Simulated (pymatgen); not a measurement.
# Sr₃Li₃Ni₄N₄: X-ray and neutron lines compared

Sr₃Li₃Ni₄N₄, orthorhombic, space group Immm (No. 71), with a = 4.053 Å, b = 7.060 Å and c = 16.805 Å (computed by DFT). The two patterns below are simulations from the same structure, for Mo Kα₁ radiation (0.7093 Å) and neutrons of 1 Å (without magnetic scattering). The axis d doesn’t depend on the wavelength, so lines of the same planes stand at the same place.

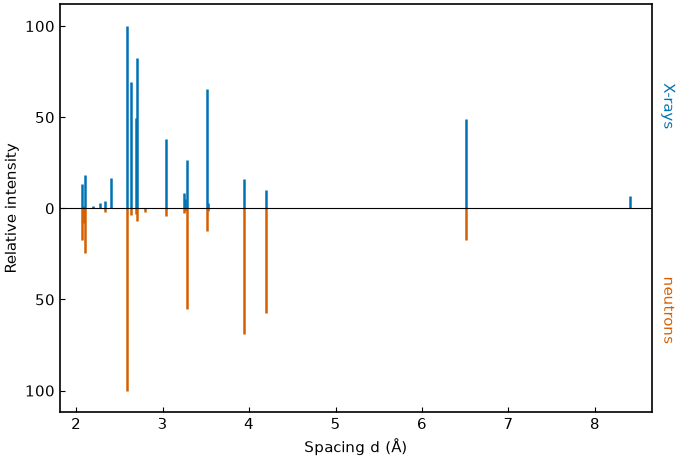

(105), at d = 2.587 Å, is the strongest line with both in the range shown. (101) goes from 16 % with X-rays to 69 % with neutrons. (024) goes from 83 % with X-rays to 7 % with neutrons. X-rays scatter from electrons, so Sr with 38 of them outweighs Li with 3, and the atoms' scattering falls off towards small d. Neutrons scatter from nuclei, without such a fall-off, and with scattering lengths that have nothing to do with the number of electrons: 7.0 fm for Sr, 10.3 fm for Ni, 9.4 fm for N and −1.9 fm for Li. The negative sign of Li means a phase opposite to that of the other nuclei. The X-ray pattern was computed with B factors of 1.0 to 1.9 Å², the neutron pattern with the atoms at rest. Both patterns are scaled to their strongest line in the range shown; lines under about 0.5 % are missing. The structure is taken as given: this run doesn't tell whether it is the form that the compound takes at room conditions.

Run times and hardware (pymatgen, Sr3Li3Ni4N4), all on 1 thread of Arm Neoverse V1, shared host:

| run | wall time |
| --- | --- |
| X-ray powder pattern | 1.6 s |
| neutron powder pattern | 1.6 s |
